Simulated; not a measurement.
# Vibrations at H_i in LaNbO4 (C2/c)

Which modes are local to H_i in LaNbO4 (C2/c), and how do they shift with mass?

Calculated with an electronic-structure code; plane-wave PAW DFT, LDA; finite-displacement force constants among the atoms nearest to a defect, the others at rest.

## Step 1: The starting structure

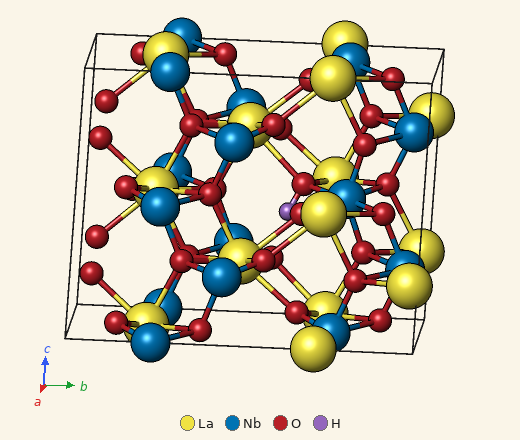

Start, viewed slightly off an axis; lanthanum yellow, niobium blue, oxygen red, hydrogen purple. Bonds to atoms that aren't drawn are left out. Some periodic images of atoms are drawn too.

The cell holds 49 atoms: 8 La, 8 Nb, 32 O and 1 H. Its edges and angles: a = 7.158 Å, b = 11.267 Å, c = 10.202 Å, α = 90.0°, β = 129.8°, γ = 90.0°. It derives from LaNbO4 (space group C2/c). Nearest the centre at fractional (0.500, 0.151, 0.375): H49 at 1.61 Å, O17 at 1.97 Å, O20 at 2.14 Å, O13 at 2.23 Å, O16 at 2.23 Å, O21 at 2.34 Å, O48 at 2.53 Å, La28 at 2.57 Å. The cell carries charge +1.

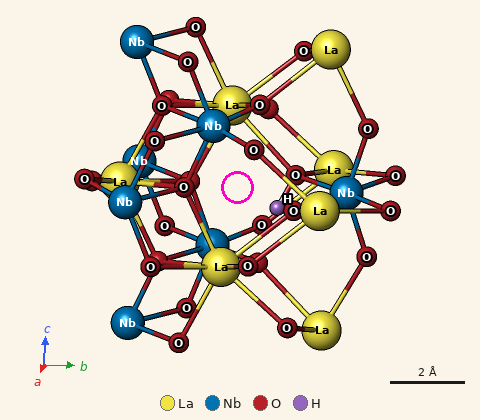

The atoms within 5 Å of the centre. A ring marks the centre wherever it is empty.

The cell's shortest repeat is 7.2 Å.

## Step 2: Vibrational modes, charge +1

Forces under small displacements give the force constants. A mode that lives on the defect needs only the atoms around it, at up to six displacements each.

The 7 atoms nearest to the defect's light atom are displaced in turn, the others stay at rest.

Input file phon.qp1/input.yaml:

```yaml
crystal:
  lattice:
    - [7.15764699, 0.0, 0.06930298]
    - [0.0, 11.26675315, 0.0]
    - [-6.59937177, 0.0, 7.78023193]
  atoms:
    - { symbol: La, position: [0.00627771055, 0.36739098838, 0.37718156355] }
    - { symbol: La, position: [0.50455026488, 0.86701520163, 0.37643460751] }
    - { symbol: La, position: [0.00589405615, 0.6282422273, 0.12625190796] }
    - { symbol: La, position: [0.50165535537, 0.12536068021, 0.12558778826] }
    - { symbol: Nb, position: [0.00554904871, 0.89675559716, 0.37764098928] }
    - { symbol: Nb, position: [0.52301462534, 0.41568852148, 0.37431660975] }
    - { symbol: Nb, position: [-0.00521192375, 0.08781583965, 0.12635599352] }
    - { symbol: Nb, position: [0.50160549248, 0.59895294116, 0.12039124115] }
    - { symbol: O, position: [0.27275637412, 0.46904417048, 0.14772551408] }
    - { symbol: O, position: [0.77406059395, 0.96318178419, 0.15114811946] }
    - { symbol: O, position: [0.23106997879, 0.96476313624, 0.09954817234] }
    - { symbol: O, position: [0.73702824157, 0.46490126558, 0.10244779437] }
    - { symbol: O, position: [0.23614192889, 0.02814828646, 0.35263897145] }
    - { symbol: O, position: [0.73120543743, 0.53079878957, 0.35176639355] }
    - { symbol: O, position: [0.28494995734, 0.52442675412, 0.40417548122] }
    - { symbol: O, position: [0.7702820097, 0.03059824527, 0.4012133677] }
    - { symbol: O, position: [0.34922784301, 0.28575039517, 0.3998148707] }
    - { symbol: O, position: [0.86026160635, 0.79058554978, 0.42508821764] }
    - { symbol: O, position: [0.14864061926, 0.78995959592, 0.32846126] }
    - { symbol: O, position: [0.64493914986, 0.29453132536, 0.32771415328] }
    - { symbol: O, position: [0.15833535726, 0.20407227358, 0.09908897155] }
    - { symbol: O, position: [0.64894139948, 0.70403012122, 0.07497779723] }
    - { symbol: O, position: [0.36191165351, 0.70383665272, 0.17352825513] }
    - { symbol: O, position: [0.86172408688, 0.20060024226, 0.17769463108] }
    - { symbol: La, position: [0.00591647021, 0.36570708384, 0.87886510872] }
    - { symbol: La, position: [0.50312389183, 0.86748942965, 0.87418962595] }
    - { symbol: La, position: [0.00848348903, 0.62918615719, 0.62937317295] }
    - { symbol: La, position: [0.50569339015, 0.12470842961, 0.62756991165] }
    - { symbol: Nb, position: [0.00425424784, 0.89709238171, 0.87537076369] }
    - { symbol: Nb, position: [0.50446646169, 0.39835797073, 0.87637982447] }
    - { symbol: Nb, position: [0.00446439459, 0.09598801643, 0.62607366079] }
    - { symbol: Nb, position: [0.50691496368, 0.59607561091, 0.62872432997] }
    - { symbol: O, position: [0.271113062, 0.46406799266, 0.65119759892] }
    - { symbol: O, position: [0.77165979046, 0.96279465569, 0.65187173953] }
    - { symbol: O, position: [0.23580033829, 0.96349281214, 0.60059394271] }
    - { symbol: O, position: [0.74686450079, 0.46338137527, 0.60571037717] }
    - { symbol: O, position: [0.23800712648, 0.03013157463, 0.85083816038] }
    - { symbol: O, position: [0.73814461878, 0.52995344221, 0.85160900677] }
    - { symbol: O, position: [0.27260921867, 0.53113422665, 0.90041814179] }
    - { symbol: O, position: [0.76658183932, 0.02974575281, 0.89867642585] }
    - { symbol: O, position: [0.36295828143, 0.29272237771, 0.92788257001] }
    - { symbol: O, position: [0.8608623381, 0.79072946898, 0.92456424909] }
    - { symbol: O, position: [0.15127010878, 0.79045760976, 0.82931782995] }
    - { symbol: O, position: [0.64443917197, 0.29235080091, 0.82330943102] }
    - { symbol: O, position: [0.14722959648, 0.20254772131, 0.5757671789] }
    - { symbol: O, position: [0.64717790851, 0.70086440723, 0.57555039703] }
    - { symbol: O, position: [0.36050481056, 0.70275831337, 0.6741098515] }
    - { symbol: O, position: [0.86366632774, 0.20117224805, 0.67935303735] }
    - { symbol: H, position: [0.2801372929, 0.24478447251, 0.28722413998] }
  host:
    repeats: [1, 1, 2]
    atoms:
      - { symbol: La, position: [0.0, 0.3685484, 0.75] }
      - { symbol: La, position: [0.5, 0.8685484, 0.75] }
      # ... 22 more atoms of the perfect host
total_charge: 1
basis:
  ecutwfc: 420
  xc_grid: 2
hamiltonian:
  xc: lda
kpoints:
  mp_grid: { grid: [1, 1, 1] }
scf:
  occupations: { method: fermi_dirac, width: 0.01 }
  max_iter: 80
output: {}
checkpoint:
  read: "../qp1.relax_smeared.run"
  write: "../phon.qp1.run"
  compress: false
  write_wavefunctions: false
  write_every: 100000
phonons:
  supercell: [1, 1, 1]
  displaced_sites: [5, 6, 16, 19, 20, 23, 48]
```

On the command line:

```sh
> dft run input.yaml --threads 4 --pin off --max-ram 7536MiB --backend cpu --events-out ev --progress --plain --runs-dir out
```

Numbers of over 12 decimals in the logs are rounded to 6 here.

What it wrote:

```text
[... repeated set-up lines and file paths are left out, and long positions are rounded to six places ...]
Engine: dft, x86_64-unknown-linux-gnu
Pseudopotentials: kind: paw
Pseudopotential: La, paw, valence charge 11, recommended cutoff 420 eV (normal), La.paw
Pseudopotential: Nb, paw, valence charge 13, recommended cutoff 420 eV (normal), Nb.paw
Pseudopotential: O, paw, valence charge 6, recommended cutoff 420 eV (normal), O.paw
Pseudopotential: H, paw, valence charge 1, recommended cutoff 420 eV (normal), H.paw
Functional definition: SPW92
  exchange = slater_x
  correlation = pw_c
Crystal: 49 atoms, lattice volume = 632.578 Å³
Basis set: ecut = 420 eV, 12307 PW (Γ), exchange–correlation on 96×160×144 points (8 copies of the dense FFT grid, shifted against one another)
Bands: 241, of which v1, the nominal top of the filled ones, is band 192 counted from 1 (191 counted from 0)
Symmetry: 1 space group operations
k-points: 1
Non-local potential: La, projectors of the file, l = 0: 3, l = 1: 2, l = 2: 2, l = 3: 3
Non-local potential: Nb, projectors of the file, l = 0: 3, l = 1: 2, l = 2: 2, l = 3: 1
Non-local potential: O, projectors of the file, l = 0: 2, l = 1: 2, l = 2: 1
Non-local potential: H, projectors of the file, l = 0: 2, l = 1: 1
PAW form: soft (Blöchl's): semilocal exchange-correlation on the pseudo side does not see the compensation charge
PAW frozen core: La, regenerated for the run's functional, and the local potential with it (the file was generated under x = pbe(κ = 0.804, μ = 0.219515), c = pbe(β = 0.066725))
PAW frozen core: Nb, regenerated for the run's functional, and the local potential with it (the file was generated under x = pbe(κ = 0.804, μ = 0.219515), c = pbe(β = 0.066725))
PAW frozen core: O, regenerated for the run's functional, and the local potential with it (the file was generated under x = pbe(κ = 0.804, μ = 0.219515), c = pbe(β = 0.066725))
PAW one-centre angular grid: La, 590 points (default); XC on 64 Gauss nodes
PAW one-centre angular grid: Nb, 590 points (default); XC on 64 Gauss nodes
PAW one-centre angular grid: O, 110 points (default); XC on 64 Gauss nodes
PAW one-centre angular grid: H, 110 points (default); XC on 64 Gauss nodes
Initial density: read from a saved state, or passed on in memory by an earlier SCF of this step, an earlier step, the calling program or the single point that the run made first
Initial wavefunctions: those read from a saved state, or passed on in memory by an earlier step or the calling program
Functional: x = slater, c = lda
iter 1 solved again at ethr=2.05e-11 eV; its pass at ethr=3.10e-3 eV (dr2=7.87e-8 eV) is discarded
SCF iter   1: F=—  HF=-102017.874326 eV  |F-HF|=—  |Δ(HF+E_count)|=         —  Δρ=3.58e-6  dr2=7.87e-8  ethr=2.05e-11  ⟨swp⟩=4.0  Hψ=682  notcnv=0
preconditioner: auto → Resta (q_TF=auto, 2.511 Å⁻¹)  ε∞=5.8  [insulator: Δε(μ)=3.445 eV  Ē_g=11.761 eV  σ=0.010 eV  W_gap=1.00  n_scr=164 (ndim 8)  ℏωp=25.7 eV  f_vac=0.025  D(μ)=0.00/eV (n_scr^D=0)  ε∞_Penn≈5.8]
SCF iter   2: F=—  HF=-102017.874326 eV  |F-HF|=—  |Δ(HF+E_count)|=   1.27e-8  Δρ=1.45e-6  dr2=1.39e-8  ethr=2.05e-11  ⟨swp⟩=2.0  Hψ=393  notcnv=0
SCF iter   3: F=—  HF=-102017.874326 eV  |F-HF|=—  |Δ(HF+E_count)|=   1.46e-9  Δρ=6.98e-7  dr2=4.76e-9  ethr=3.62e-12  ⟨swp⟩=2.0  Hψ=337  notcnv=0
SCF iter   4: F=—  HF=-102017.874326 eV  |F-HF|=—  |Δ(HF+E_count)|=  1.16e-10  Δρ=6.18e-7  dr2=2.31e-9  ethr=1.24e-12  ⟨swp⟩=2.0  Hψ=393  notcnv=0
SCF iter   5: F=-102017.874326 eV  HF=-102017.874326 eV  |F-HF|=2.91e-11  |Δ(HF+E_count)|=  4.66e-10  Δρ=9.92e-8  dr2=6.07e-11  ethr=1.00e-12  ⟨swp⟩=4.0  Hψ=1039  notcnv=0
SCF 1 converged in 5 iterations: F = -102017.874326 eV  dr2 = 6.07e-11
[...]
SCF 2 converged in 10 iterations: F = -102017.874276 eV  dr2 = 1.63e-12
[...]
SCF 3 converged in 5 iterations: F = -102017.874280 eV  dr2 = 2.59e-12
[...]
SCF 8 converged in 9 iterations: F = -102017.874311 eV  dr2 = 4.38e-12
[...]
SCF 9 converged in 5 iterations: F = -102017.874311 eV  dr2 = 4.46e-12
[...]
SCF 10 converged in 9 iterations: F = -102017.874298 eV  dr2 = 5.63e-12
[...]
SCF 11 converged in 6 iterations: F = -102017.874288 eV  dr2 = 6.08e-13
[...]
SCF 12 converged in 10 iterations: F = -102017.874279 eV  dr2 = 4.48e-12
[...]
SCF 13 converged in 5 iterations: F = -102017.874260 eV  dr2 = 5.07e-12
[...]
SCF 14 converged in 9 iterations: F = -102017.874284 eV  dr2 = 5.42e-12
[...]
SCF 39 converged in 6 iterations: F = -102017.874235 eV  dr2 = 9.05e-13
[...]
SCF 40 converged in 11 iterations: F = -102017.874202 eV  dr2 = 1.02e-12
[...]
SCF 41 converged in 5 iterations: F = -102017.874238 eV  dr2 = 5.75e-12
[...]
SCF 42 converged in 10 iterations: F = -102017.874194 eV  dr2 = 2.74e-12
[...]
SCF 43 converged in 5 iterations: F = -102017.874215 eV  dr2 = 5.31e-12
SCF converged after 5 iterations
Free energy (F): -102017.874326 eV
Harris-Foulkes:  -102017.874326 eV  (|F-HF|=2.91e-11)
Internal energy: -102017.874326 eV  (E = F + TS)
E sigma→0 (E₀):  -102017.874326 eV
Fermi energy:    11.145398 eV
--- Per-component energies (eV) ---
  E_band       = -1250.569990
  E_kinetic    = 10311.884053
  E_local      = -21405.000711  (includes V_loc(G=0)·N_el)
  E_nonlocal   = 3357.172316
  E_hartree    = 7485.662602
  E_xc         = -4840.619043
  E_vxc        = -5887.105538  (∫ρ·V_xc dr)
  E_paw        = -70376.695851  (= ΣΔE_a)
  E_vpaw       = -2598.924382  (= ΣTr[D̂ρ^β])
  E_aug_tail   = 0.079217  (compensation charges beyond the density's cutoff)
  E_ewald      = -26559.445683
  E_core_change = 9.088773  (= ΣΔE_core)
  E_smearing   = -0.000000  (= −TS)
  E_closure    = -0.000000  (closes the sum)
  E_deformation_potential = 19.775777  (in the stress; not in F)
  Σ components = -102017.874326   (vs F -102017.874326, Δ=0.00e0)
--- Forces (eV/Å), atoms counted from 1 ---
  atom   1  La    -0.00298612    -0.00266829    -0.00393973
  atom   2  La     0.00209432    -0.00028532     0.00196471
  [... 1 atom left out ...]
  atom   4  La     0.00131483    -0.00307536    -0.00077094
  [... 8 atoms left out ...]
  atom  13  O     -0.00057671    -0.00257760     0.00213794
  [... 2 atoms left out ...]
  atom  16  O     -0.00112892     0.00113287     0.00044472
  atom  17  O      0.00037502    -0.00276514    -0.00169825
  [... 2 atoms left out ...]
  atom  20  O     -0.00081163    -0.00003390     0.00084066
  atom  21  O     -0.00089276     0.00214718     0.00048256
  [... 6 atoms left out ...]
  atom  28  La     0.00138013    -0.00052796    -0.00281375
  [... 2 atoms left out ...]
  atom  31  Nb     0.00386772     0.00132927    -0.00293853
  [... 16 atoms left out ...]
  atom  48  O     -0.00107777    -0.00009856     0.00122355
  atom  49  H     -0.00012671     0.00209119     0.00413532
  max |Σ_I F_I| component: 1.64e-6 eV/Å
--- Band table (eV) ---
  k-point 0: bands = ["-44.9056", "-44.6622", "-44.6617", "-44.5968", [... 233 left out ...] "15.0625", "15.0635", "15.0730", "15.0812"]
--- Phonons: 42 displaced members + reference (amplitude 0.0025 Å, Σ member SCF iterations 312) ---
  symmetry images taken by strict's conditions (phonons.symmetry_images: auto; settled by no image being taken that strict refuses)
  force constants formed among 7 of 49 sites (Nb 5, Nb 6, O 16, O 19, O 20, O 23, H 48); the other 42 at rest. The modes move the named sites alone.
  the frequencies, the zero-point energy and the sums are of the block with the acoustic sum rule laid on its rows. Row sums over every site: 2.0e-4 eV/Å² at the most
  transpose residual: 3.7e-4 eV/Å²
  largest component of a force at the reference: 8.5e-3 eV/Å on a named site, 3.9e-3 eV/Å on a site at rest
  frequencies among the named sites at Γ of the cell (cm⁻¹): 182.74 206.73 209.67 218.86 222.09 237.48 258.70 289.43 299.17 315.97 354.87 357.44 397.74 422.79 506.10 600.98 699.69 731.14 848.17 1191.76 2751.79
  unstable modes among the named sites: 0
  frequencies as built, with no sum rule (cm⁻¹): 182.74 206.73 209.66 218.86 222.09 237.48 258.70 289.43 299.17 315.97 354.87 357.44 397.74 422.79 506.10 600.98 699.69 731.14 848.15 1191.75 2751.79
  zero-point energy: 0.700716 eV/cell   skipped modes (ω ≤ 0): 0
  not written: the harmonic force-constant file, the file of eigenvectors (these modes' are written with the force constants), the density of states and the dispersion, which are of every site
```

Wall time 67 s (4 threads of Intel Xeon 6975P-C (Granite Rapids), shared host); peak memory 0.94 GiB; 4 min of CPU time.

Reading the cycles: dr2 is the Hartree energy of the density residual (eV), the measure of convergence; HF is the Harris–Foulkes estimate of the energy, which meets the free energy F at convergence.

Frequencies (cm⁻¹): 183, 207, 210, 219, 222, 237, 259, 289, 299, 316, 355, 357, 398, 423, 506, 601, 700, 731, 848, 1192, 2752.

The highest modes, neighbours within 0.3 cm⁻¹ together, with the atoms that hold the largest share of the mass-weighted motion:

```tsv
mode (cm⁻¹)	modes	mostly on	share
2752	1	H49	0.94
1192	1	H49	0.95
848	1	H49	0.92
731	1	3 O atoms	0.89
700	1	3 O atoms	0.88
601	1	2 O atoms	0.84
506	1	O17	0.81
423	1	3 O atoms	0.89
398	1	4 O atoms	0.92
357	1	2 Nb atoms	0.66
355	1	2 Nb atoms	0.69
316	1	4 O atoms	0.82
```

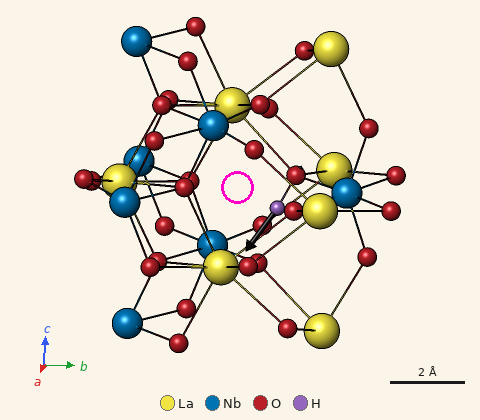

Displacements in the mode at 2752 cm⁻¹; arrows are exaggerated. A ring marks the centre wherever it is empty.

The same force constants with one atom's mass changed (harmonic; one of equivalent atoms and modes; a selection: the three modes with most weight on each atom were tried, and rows pass where the shift fits the atom's share). 0.113 u is the muon, whose zero-point motion makes the harmonic value poor.

```tsv
atom	mass (u)	new mass (u)	mode (cm⁻¹)	with the new mass (cm⁻¹)	old over new
H49	1.008	0.113	2752	7979	0.345
H49	1.008	0.113	1192	3473	0.343
H49	1.008	0.113	848	2454	0.346
H49	1.008	2.014	2752	2007	1.371
H49	1.008	2.014	1192	869	1.371
H49	1.008	2.014	848	625	1.356
H49	1.008	3.016	2752	1689	1.629
H49	1.008	3.016	1192	744	1.603
H49	1.008	3.016	848	538	1.575
O21	15.999	17.999	601	579	1.038
O17	15.999	17.999	506	483	1.048
O17	15.999	17.999	289	282	1.028
O21	15.999	17.999	289	285	1.017
O21	15.999	17.999	210	205	1.023
```

## Step 3: Summary of results

- atoms displaced: 7
- highest modes: 2752, 1192, 848, 731 cm⁻¹
- highest mode lies on: H49, share 0.94

In words: The highest mode among the displaced atoms lies at 2752 cm⁻¹, with a share of 0.94 on H49. More than 3 % above the host's highest zone-centre mode (819 cm⁻¹, from a linear-response run of the host's unit cell, which may be at another functional or a lower cutoff, so it is good to some per cent) lie 2752 cm⁻¹ (H49), 1192 cm⁻¹ (H49), 848 cm⁻¹ (H49). A mode above the host's spectrum can't spread into the crystal, and holding atoms can only lower the highest mode, so that one is local unless the host has higher modes off the zone centre. In the relaxed cell the nearest neighbours of H49 are O17 at 1.02 Å, O21 at 1.59 Å and Nb6 at 2.35 Å. Deuterium moves the 2752 cm⁻¹ mode to 2007 cm⁻¹, a ratio of 1.371 against √2 = 1.414 for a hydrogen on a fixed wall. These values are harmonic: anharmonicity lowers a free stretch of hydrogen by some per cent, and for hydrogen in a short hydrogen bond or a bridge it is much larger. Limits: harmonic modes at zero temperature, the far atoms held, one cell of 49 atoms sampled at the zone centre, and LDA's own bond lengths, which move frequencies by a few per cent.

[Logs are printed without paths, hosts, clocks, repeated set-up lines and the standing remarks that a program may print on its own settings, such as how far it seeks lower states.]

[Hosts, paths, dates, database ids (printed as entryN), source tags and the programs' standing remarks are cut or masked in the printed files.]

[For some hosts the program warned that the k-mesh of the response run may be too coarse for force constants and the static dielectric constant; such warnings are not shown here.]
